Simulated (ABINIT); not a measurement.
# CdCl2 (P-4m2): RPA correlation energy against the basis

Aim: the RPA correlation energy of CdCl2 (P-4m2) as bands and response cutoff rise.

Main program and level: ABINIT 10.8.3; LDA and many-body steps on it, plane waves.

## 1. The structure

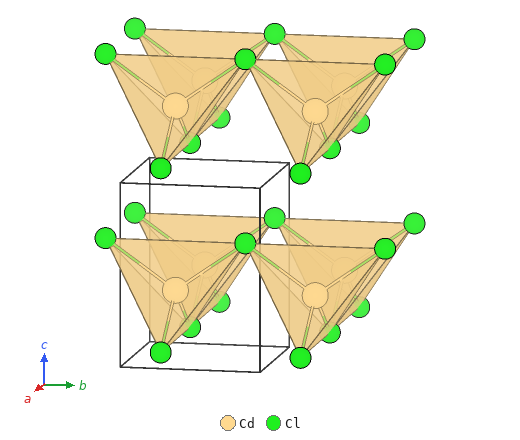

The cell as given, slightly off an axis (cadmium orange, chlorine green). 2×2×2 cells are drawn. Some periodic images of atoms are drawn too.

The cell and positions are those that the Materials Project relaxed with its own functionals (PBE, PBE+U or r2SCAN), kept fixed.

## 2. Empty states on the mesh, 2×2×2 mesh, 310 bands

This step: ABINIT 10.8.3; DFT, LDA, plane waves, norm-conserving pseudopotentials.

The sums over transitions need many empty states on a uniform mesh; this step solves for them.

The input, run.abi:

```
acell 3*1.0 Angstrom
rprim 
  4.077075690000 0.000000000000 0.000000000000
  0.000000000000 4.077075690000 0.000000000000
  0.000000000000 0.000000000000 5.346555530000
ntypat 2
znucl 48 17
natom 3
typat 1 2 2
xred 
  0.500000000000 0.500000000000 0.500000000000
  0.000000000000 0.500000000000 0.231148640000
  0.500000000000 0.000000000000 0.768851360000
pp_dirpath "pseudos"
pseudos "Cd.upf, Cl.upf"
ecut 47
ngkpt 2 2 2
nshiftk 1
shiftk 0 0 0
kptopt 1
chksymbreak 0
iscf -2
irdden 1
istwfk *1
nband 310
nbdbuf 28
tolwfr 1e-09
nstep 60
prtvol 0
indata_prefix "in"
outdata_prefix "out"
tmpdata_prefix "tmp"
```

The run is started by

```bash
$ OMP_NUM_THREADS=1 mpirun -n 4 abinit run.abi > log
```

Numbers of over 12 decimals in the logs are rounded to 6 here.

The program printed:

```text
.Version 10.8.3 of ABINIT. v10.8.2 released Aug 2026.

 Symmetries : space group P-4 m 2 (#115); Bravais tP (primitive tetrag.)
[... echo of the input left out ...]
== DATASET  1 ==================================================================
-   mpi_nproc: 4, omp_nthreads: 1 (-1 if OMP is not activated)

--- !DatasetInfo
iteration_state: {dtset: 1, }
dimensions: {natom: 3, nkpt: 6, mband: 310, nsppol: 1, nspinor: 1, nspden: 1, mpw: 9248, }
cutoff_energies: {ecut:  47.0, pawecutdg:  -1.0, }
electrons: {nelect:   3.40000000E+01, charge:   0.00000000E+00, occopt:   1.00000000E+00, tsmear:   1.00000000E-02, }

 Real(R)+Recip(G) space primitive vectors, cartesian coordinates (Bohr,Bohr^-1):
 R(1)=  7.7045564  0.0000000  0.0000000  G(1)=  0.1297933  0.0000000  0.0000000
 R(2)=  0.0000000  7.7045564  0.0000000  G(2)=  0.0000000  0.1297933  0.0000000
 R(3)=  0.0000000  0.0000000 10.1035257  G(3)=  0.0000000  0.0000000  0.0989754
 Unit cell volume ucvol=  5.9974720E+02 bohr^3
 Angles (23,13,12)=  9.00000000E+01  9.00000000E+01  9.00000000E+01 degrees

 getcut: wavevector=  0.0000  0.0000  0.0000  ngfft=  48  48  64
         ecut(hartree)=     47.000   => boxcut(ratio)=   2.01874

--- Pseudopotential description ------------------------------------------------
- Cd Generated using ONCVPSP code by D. R. Hamann
- 48.00000  20.00000  180309                  znucl, zion, pspdat
12 -1012 2 -1 1336                            pspcod,pspxc,lmax,lloc,mmax
     nproj     2     2     2
  pspatm : epsatm=   23.37058476
         --- l  ekb(1:nproj) -->
             0   94.865817    3.943170
             1    8.821348    1.309255
             2    2.251838   -0.763126
 pspatm: atomic psp has been read  and splines computed

- Cl Generated using ONCVPSP code by D. R. Hamann
- 17.00000   7.00000  180309                  znucl, zion, pspdat
12 -1012 2 -1 1016                            pspcod,pspxc,lmax,lloc,mmax
     nproj     2     2     2
  pspatm : epsatm=    8.88507506
         --- l  ekb(1:nproj) -->
[...]
pspatm: atomic psp has been read  and splines computed

--------------------------------------------------------------------------------

================================================================================
 prteigrs : about to open file out_EIG
 Non-SCF case, kpt    1 (  0.00000  0.00000  0.00000), residuals and eigenvalues=
  7.98E-10  6.92E-10  4.43E-10  6.33E-10  2.65E-10  3.53E-11  4.06E-10  4.54E-10
  5.91E-10  2.23E-10  9.47E-10  3.74E-10  3.93E-10  5.35E-10  4.09E-10  3.57E-10
  5.04E-10  4.77E-10  1.71E-10  4.01E-10  2.21E-10  3.37E-10  1.87E-10  2.36E-10
[...]
6.94E-05  2.49E-04  2.67E-04  1.51E-03  1.25E-03  1.22E-03
 -3.6780E+00 -2.2514E+00 -2.2505E+00 -2.2505E+00 -4.9035E-01 -4.7495E-01
 -2.4296E-01 -2.4296E-01 -2.3437E-01 -2.3127E-01 -2.2602E-01 -9.1284E-02
[...]
4.4503E+00  4.4560E+00  4.4783E+00  4.4978E+00  4.5217E+00  4.5225E+00
  4.5241E+00  4.5264E+00  4.5513E+00  4.5723E+00
 prteigrs : prtvol=0 or 1, do not print more k-points.

--- !ResultsGS
iteration_state: {dtset: 1, }
comment   : Summary of ground state results
lattice_vectors:
- [  7.7045564,   0.0000000,   0.0000000, ]
- [  0.0000000,   7.7045564,   0.0000000, ]
- [  0.0000000,   0.0000000,  10.1035257, ]
lattice_lengths: [   7.70456,    7.70456,   10.10353, ]
lattice_angles: [ 90.000,  90.000,  90.000, ] # degrees, (23, 13, 12)
lattice_volume:   5.9974720E+02
convergence: {deltae:  0.000E+00, res2:  0.000E+00, residm:  9.968E-10, diffor:  0.000E+00, }
etotal    :  -2.08188548E+02
entropy   :   0.00000000E+00
fermie    :   5.08637623E-04
cartesian_stress_tensor: null
pressure_GPa: null
xred      :
- [  5.0000E-01,   5.0000E-01,   5.0000E-01, Cd]
- [  0.0000E+00,   5.0000E-01,   2.3115E-01, Cl]
- [  5.0000E-01,   0.0000E+00,   7.6885E-01, Cl]
cartesian_forces: null
force_length_stats: {min: null, max: null, mean: null, }

 Integrated electronic density in atomic spheres:
 ------------------------------------------------
 Atom  Sphere_radius  Integrated_density
[...]
================================================================================

 ----iterations are completed or convergence reached----

 Mean square residual over all n,k,spin=   40.176E-11; max=  99.681E-11
 reduced coordinates (array xred) for    3 atoms
[...]
0.000000000000      0.500000000000      0.231148640000
       0.500000000000      0.000000000000      0.768851360000

 cartesian coordinates (angstrom) at end:
    1      2.038538     2.038538     2.673278
    2      0.000000     2.038538     1.235849
    3      2.038538     0.000000     4.110706
 length scales=  1.889726125908  1.889726125908  1.889726125908 bohr
              =  1.000000000000  1.000000000000  1.000000000000 angstroms
 prteigrs : about to open file out_EIG
 Eigenvalues (hartree) for nkpt=   6  k points:
 kpt#   1, nband=310, wtk=  0.12500, kpt=  0.0000  0.0000  0.0000 (reduced coord)
[...]
4.35423    4.35423    4.35692    4.36984    4.39039    4.39039    4.40359    4.40508
   4.40508    4.43488    4.43488    4.44739    4.45035    4.45597    4.47832    4.49782
   4.52168    4.52252    4.52412    4.52642    4.55131    4.57228
 prteigrs : prtvol=0 or 1, do not print more k-points.

== END DATASET(S) ==============================================================
================================================================================

 -outvars: echo values of variables after computation  --------
            nband         310
             nkpt           6
          spgroup         115
 [... the other variables as echoed above ...]

 Calculation completed.
```

The job ended after 23 min (4 MPI ranks of AMD EPYC 7571, shared host; peak memory 0.67 GiB; 1.5 h of CPU time).

This step gave:

```
gap                                                           : 2.710 eV
k of the valence top                                          : 0, 0, 0
k of the conduction bottom                                    : 0, 0, 0
least direct gap                                              : 2.710 eV
k points computed                                             : 6
lowest point of the top converged band, above the valence top : 115.0465 eV
```

On this mesh the gap is 2.710 eV.

The density comes from a self-consistent run that is not shown.

## 3. RPA energy: 2×2×2 mesh, 60 bands, screening to 43.5 eV

The RPA dielectric matrix is built and inverted for each q.

This step: RPA screening on LDA, plane waves, norm-conserving pseudopotentials.

run.abi, as its differences from that of step 2:

```diff
@@ -21,10 +21,15 @@
 chksymbreak 0
-iscf -2
-irdden 1
 istwfk *1
-nband 310
-nbdbuf 28
-tolwfr 1e-09
-nstep 60
-prtvol 0
+occopt 1
+irdwfk 1
+optdriver 3
+nband 60
+ecuteps 1.6
+inclvkb 2
+awtr 1
+symchi 1
+gwcalctyp 1
+nfreqre 0
+nfreqim 8
+gwrpacorr 1
 indata_prefix "in"
```

The program printed:

```text
.Version 10.8.3 of ABINIT. v10.8.2 released Aug 2026.

 Symmetries : space group P-4 m 2 (#115); Bravais tP (primitive tetrag.)
[... echo of the input left out ...]
== DATASET  1 ==================================================================
-   mpi_nproc: 4, omp_nthreads: 1 (-1 if OMP is not activated)

--- !DatasetInfo
iteration_state: {dtset: 1, }
dimensions: {natom: 3, nkpt: 6, mband: 60, nsppol: 1, nspinor: 1, nspden: 1, mpw: 9248, }
cutoff_energies: {ecut:  47.0, pawecutdg:  -1.0, }
electrons: {nelect:   3.40000000E+01, charge:   0.00000000E+00, occopt:   1.00000000E+00, tsmear:   1.00000000E-02, }

 SCREENING: Calculation of the susceptibility and dielectric matrices

 Based on a program developped by R.W. Godby, V. Olevano, G. Onida, and L. Reining.
 Incorporated in ABINIT by V. Olevano, G.-M. Rignanese, and M. Torrent.
.Using double precision arithmetic ; gwpc =  8

[... cell and pseudopotentials left out ...]
--------------------------------------------------------------------------------

 ==== K-mesh for the wavefunctions ====
 Number of points in the irreducible wedge :     6
[... list of points left out ...]
 Together with  8 symmetry operations and time-reversal symmetry
 yields     8 points in the full Brillouin Zone.

 ==== Q-mesh for the screening function ====
 Number of points in the irreducible wedge :     6
[... list of points left out ...]
 Together with  8 symmetry operations and time-reversal symmetry
 yields     8 points in the full Brillouin Zone.

 setmesh: FFT mesh size selected  =    30x   30x   40
          total number of points  =        36000

 vcoul_init : cutoff-mode = AUXILIARY_FUNCTION
 q-points for optical limit:   1
     1)      0.000010    0.000020    0.000030

- screening: taking advantage of time-reversal symmetry
- Maximum band index for partially occupied states nbvw = 17
- Remaining bands to be divided among processors   nbcw = 43
- Number of bands treated by each node ~10

 Number of electrons calculated from density =   34.0000; Expected =   34.0000
 average of density, n =  0.056691
 r_s =    1.6149
 omega_plasma =   22.9674 [eV]

 calculating chi0 at frequencies [eV] :
  1    0.000000E+00    0.000000E+00
  2    0.000000E+00    1.343289E+03
  3    0.000000E+00    2.404413E+02
[...]
8    0.000000E+00    3.079585E+00
  9    0.000000E+00    5.512287E-01

--------------------------------------------------------------------------------
  q-point number  1        q = ( 0.000000, 0.000000, 0.000000) [r.l.u.]
--------------------------------------------------------------------------------
[... chi0 elements left out ...]
  [... further frequencies ...]

 For q-point:  0.000010 0.000020 0.000030
  dielectric constant =   4.0030
  dielectric constant without local fields =   4.6334

  Average fulfillment of the sum rule on Im[epsilon] for q-point    1 :     39.29  [%]
[... wings left out ...]
  q-point number  2        q = ( 0.500000, 0.000000, 0.000000) [r.l.u.]
--------------------------------------------------------------------------------
[... chi0 elements left out ...]
  [... further frequencies ...]

  Average fulfillment of the sum rule on Im[epsilon] for q-point    2 :     45.17  [%]

 [... 4 further q-points ...]
```

Run time: 26 s. Hardware: 4 MPI ranks; peak memory 0.94 GiB.

This step gave:

| Item | Value |
| --- | --- |
| ε∞ with local fields, on this mesh, along the program's q direction | 4.003 |
| the same without local fields | 4.633 |
| plasma frequency | 22.97 eV |
| plane waves in the screening matrix | 57 |
| RPA correlation energy | -11.56 eV |

Local fields lower ε∞ by 14 %. On a Γ-centred mesh this coarse the value itself is usually too large, while a short band sum pulls it down.

## 4. RPA energy: 2×2×2 mesh, 110 bands, screening to 70.7 eV

run.abi, as its differences from that of step 3:

```diff
@@ -25,4 +25,4 @@
 optdriver 3
-nband 60
-ecuteps 1.6
+nband 110
+ecuteps 2.6
 inclvkb 2
```

The program printed:

```text
.Version 10.8.3 of ABINIT. v10.8.2 released Aug 2026.

 Symmetries : space group P-4 m 2 (#115); Bravais tP (primitive tetrag.)
[... echo of the input left out ...]
== DATASET  1 ==================================================================
-   mpi_nproc: 4, omp_nthreads: 1 (-1 if OMP is not activated)

--- !DatasetInfo
iteration_state: {dtset: 1, }
dimensions: {natom: 3, nkpt: 6, mband: 110, nsppol: 1, nspinor: 1, nspden: 1, mpw: 9248, }
cutoff_energies: {ecut:  47.0, pawecutdg:  -1.0, }
electrons: {nelect:   3.40000000E+01, charge:   0.00000000E+00, occopt:   1.00000000E+00, tsmear:   1.00000000E-02, }

 SCREENING: Calculation of the susceptibility and dielectric matrices

 Based on a program developped by R.W. Godby, V. Olevano, G. Onida, and L. Reining.
 Incorporated in ABINIT by V. Olevano, G.-M. Rignanese, and M. Torrent.
.Using double precision arithmetic ; gwpc =  8

[... cell and pseudopotentials left out ...]
--------------------------------------------------------------------------------

 ==== K-mesh for the wavefunctions ====
 Number of points in the irreducible wedge :     6
[...]
- Number of bands treated by each node ~23

 Number of electrons calculated from density =   34.0000; Expected =   34.0000
 average of density, n =  0.056691
 r_s =    1.6149
 omega_plasma =   22.9674 [eV]

 calculating chi0 at frequencies [eV] :
  1    0.000000E+00    0.000000E+00
  2    0.000000E+00    1.343289E+03
  3    0.000000E+00    2.404413E+02
[...]
8    0.000000E+00    3.079585E+00
  9    0.000000E+00    5.512287E-01

--------------------------------------------------------------------------------
  q-point number  1        q = ( 0.000000, 0.000000, 0.000000) [r.l.u.]
--------------------------------------------------------------------------------
[... chi0 elements left out ...]
  [... further frequencies ...]

 For q-point:  0.000010 0.000020 0.000030
  dielectric constant =   4.0086
  dielectric constant without local fields =   4.6698

  Average fulfillment of the sum rule on Im[epsilon] for q-point    1 :     56.05  [%]
[... wings left out ...]
  q-point number  2        q = ( 0.500000, 0.000000, 0.000000) [r.l.u.]
--------------------------------------------------------------------------------
[... chi0 elements left out ...]
  [... further frequencies ...]

  Average fulfillment of the sum rule on Im[epsilon] for q-point    2 :     61.42  [%]

 [... 4 further q-points ...]
```

Elapsed: 54 s, on 4 MPI ranks; peak memory 1.1 GiB.

This step gave:

* ε∞ with local fields, on this mesh, along the program's q direction: 4.009
* the same without local fields: 4.670
* plasma frequency: 22.97 eV
* plane waves in the screening matrix: 123
* RPA correlation energy: -19.56 eV

## 5. RPA energy: 2×2×2 mesh, 189 bands, screening to 108.8 eV

run.abi, as its differences from that of step 4:

```diff
@@ -25,4 +25,4 @@
 optdriver 3
-nband 110
-ecuteps 2.6
+nband 189
+ecuteps 4
 inclvkb 2
```

The program printed:

```text
.Version 10.8.3 of ABINIT. v10.8.2 released Aug 2026.

 Symmetries : space group P-4 m 2 (#115); Bravais tP (primitive tetrag.)
[... echo of the input left out ...]
== DATASET  1 ==================================================================
-   mpi_nproc: 4, omp_nthreads: 1 (-1 if OMP is not activated)

--- !DatasetInfo
iteration_state: {dtset: 1, }
dimensions: {natom: 3, nkpt: 6, mband: 189, nsppol: 1, nspinor: 1, nspden: 1, mpw: 9248, }
cutoff_energies: {ecut:  47.0, pawecutdg:  -1.0, }
[...]
[... chi0 elements left out ...]
  [... further frequencies ...]

 For q-point:  0.000010 0.000020 0.000030
  dielectric constant =   3.9961
  dielectric constant without local fields =   4.6807

  Average fulfillment of the sum rule on Im[epsilon] for q-point    1 :     70.90  [%]
[... wings left out ...]
  q-point number  2        q = ( 0.500000, 0.000000, 0.000000) [r.l.u.]
--------------------------------------------------------------------------------
[... chi0 elements left out ...]
  [... further frequencies ...]

  Average fulfillment of the sum rule on Im[epsilon] for q-point    2 :     74.96  [%]

 [... 4 further q-points ...]
```

Elapsed: 2.3 min, on 4 MPI ranks; peak memory 1.6 GiB; 9.1 min of CPU time.

Numbers from this step:

```yaml
eps_infinity_with_local_fields_on_this_mesh_along_the_program_s_q_direction: 3.996
the_same_without_local_fields: 4.681
plasma_frequency: 22.97 eV
plane_waves_in_the_screening_matrix: 229
rpa_correlation_energy: -27.08 eV
```

## 6. RPA energy: 2×2×2 mesh, 282 bands, screening to 144.2 eV

run.abi, as its differences from that of step 5:

```diff
@@ -25,4 +25,4 @@
 optdriver 3
-nband 189
-ecuteps 4
+nband 282
+ecuteps 5.3
 inclvkb 2
```

The program printed:

```text
.Version 10.8.3 of ABINIT. v10.8.2 released Aug 2026.

 Symmetries : space group P-4 m 2 (#115); Bravais tP (primitive tetrag.)
[... echo of the input left out ...]
== DATASET  1 ==================================================================
-   mpi_nproc: 4, omp_nthreads: 1 (-1 if OMP is not activated)

--- !DatasetInfo
iteration_state: {dtset: 1, }
dimensions: {natom: 3, nkpt: 6, mband: 282, nsppol: 1, nspinor: 1, nspden: 1, mpw: 9248, }
cutoff_energies: {ecut:  47.0, pawecutdg:  -1.0, }
[...]
[... chi0 elements left out ...]
  [... further frequencies ...]

 For q-point:  0.000010 0.000020 0.000030
  dielectric constant =   3.9885
  dielectric constant without local fields =   4.6829

  Average fulfillment of the sum rule on Im[epsilon] for q-point    1 :     79.08  [%]
[... wings left out ...]
  q-point number  2        q = ( 0.500000, 0.000000, 0.000000) [r.l.u.]
--------------------------------------------------------------------------------
[... chi0 elements left out ...]
  [... further frequencies ...]

  Average fulfillment of the sum rule on Im[epsilon] for q-point    2 :     82.08  [%]

 [... 4 further q-points ...]
```

Run time: 5.1 min. Hardware: 4 MPI ranks; peak memory 2.2 GiB.

Numbers from this step:

| Property | Result |
| --- | --- |
| ε∞ with local fields, on this mesh, along the program's q direction | 3.989 |
| the same without local fields | 4.683 |
| plasma frequency | 22.97 eV |
| plane waves in the screening matrix | 351 |
| RPA correlation energy | -32.15 eV |

## 7. RPA energy: 2×2×2 mesh, 110 bands, screening to 136.1 eV, 4 frequencies

run.abi, as its differences from that of step 6:

```diff
@@ -25,4 +25,4 @@
 optdriver 3
-nband 282
-ecuteps 5.3
+nband 110
+ecuteps 5
 inclvkb 2
@@ -32,3 +32,3 @@
 nfreqre 0
-nfreqim 8
+nfreqim 4
 gwrpacorr 1
```

The program printed:

```text
.Version 10.8.3 of ABINIT. v10.8.2 released Aug 2026.

 Symmetries : space group P-4 m 2 (#115); Bravais tP (primitive tetrag.)
[... echo of the input left out ...]
== DATASET  1 ==================================================================
-   mpi_nproc: 4, omp_nthreads: 1 (-1 if OMP is not activated)

--- !DatasetInfo
iteration_state: {dtset: 1, }
dimensions: {natom: 3, nkpt: 6, mband: 110, nsppol: 1, nspinor: 1, nspden: 1, mpw: 9248, }
cutoff_energies: {ecut:  47.0, pawecutdg:  -1.0, }
[...]
[... chi0 elements left out ...]
  [... further frequencies ...]

 For q-point:  0.000010 0.000020 0.000030
  dielectric constant =   3.9835
  dielectric constant without local fields =   4.6698

  Average fulfillment of the sum rule on Im[epsilon] for q-point    1 :     54.13  [%]
[... wings left out ...]
  q-point number  2        q = ( 0.500000, 0.000000, 0.000000) [r.l.u.]
--------------------------------------------------------------------------------
[... chi0 elements left out ...]
  [... further frequencies ...]

  Average fulfillment of the sum rule on Im[epsilon] for q-point    2 :     59.84  [%]

 [... 4 further q-points ...]
```

The job ended after 79 s (4 MPI ranks; peak memory 1.3 GiB; 5.3 min of CPU time).

This step gave:

```yaml
eps_infinity_with_local_fields_on_this_mesh_along_the_program_s_q_direction: 3.983
the_same_without_local_fields: 4.670
plasma_frequency: 22.97 eV
plane_waves_in_the_screening_matrix: 311
rpa_correlation_energy: -22.64 eV
```

## 8. The rungs together

Times are wall times on 4 MPI ranks of AMD EPYC 7571, shared host, good to a factor of about two.

| bands | cutoff (eV) | plane waves | frequencies | E_c (eV/atom) | time |
| --- | --- | --- | --- | --- | --- |
| 60 | 43.5 | 57 | 8 | -3.854 | 26 s |
| 110 | 70.7 | 123 | 8 | -6.521 | 54 s |
| 189 | 108.8 | 229 | 8 | -9.028 | 2.3 min |
| 282 | 144.2 | 351 | 8 | -10.717 | 5.1 min |
| 110 | 136.1 | 311 | 4 | -7.545 | 79 s |

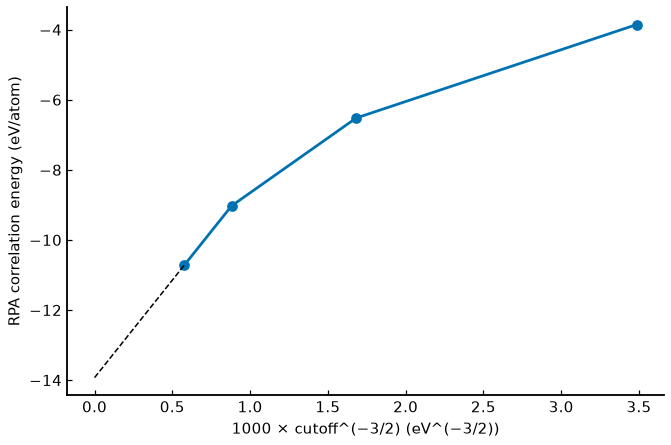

Correlation energy against the cutoff to the power −3/2; dashed, the line to the limit.

## 9. Summary of results

| Quantity | Value |
| --- | --- |
| 2×2×2 mesh, 60 bands, screening to 43.5 eV | -3.854 eV/atom |
| 2×2×2 mesh, 110 bands, screening to 70.7 eV | -6.521 eV/atom |
| 2×2×2 mesh, 189 bands, screening to 108.8 eV | -9.028 eV/atom |
| 2×2×2 mesh, 282 bands, screening to 144.2 eV | -10.717 eV/atom |
| limit by the two highest rungs | -13.93 eV/atom |

What this shows: Rows off the diagonal of bands and cutoff are checks and stay out of the ladder. The energy is still falling: −1.689 eV/atom over the last rung. A line in cutoff^(−3/2) puts the limit near -13.93 eV/atom, 30 % beyond the top rung; the pair below gives -11.79, so the estimate is rough. The value holds the valence electrons of these pseudopotentials alone, on one mesh; differences between structures converge far faster than the total.

[Paths, hosts, dates, memory and timing lines, banners, echoed tables and standing remarks are left out of the program output.]

[Logs are printed without paths, hosts, clocks, repeated set-up lines and the standing remarks that a program may print on its own settings, such as how far it seeks lower states.]

[Runs of the session that timed out or met a known fault of the program may be left out.]

[Hosts, paths, dates, database ids (printed as entryN), source tags and the programs' standing remarks are cut or masked in the printed files.]

[G0W0 gaps are taken among the corrected bands and points alone; a level outside them can change the order at an edge.]

[Where the unnamed code stands beside ABINIT at settings called matched, ABINIT's density can come from a denser mesh and the files from another edition; pairs whose starting gaps differed by over 0.03 eV were left out, so agreement reads better than it is.]
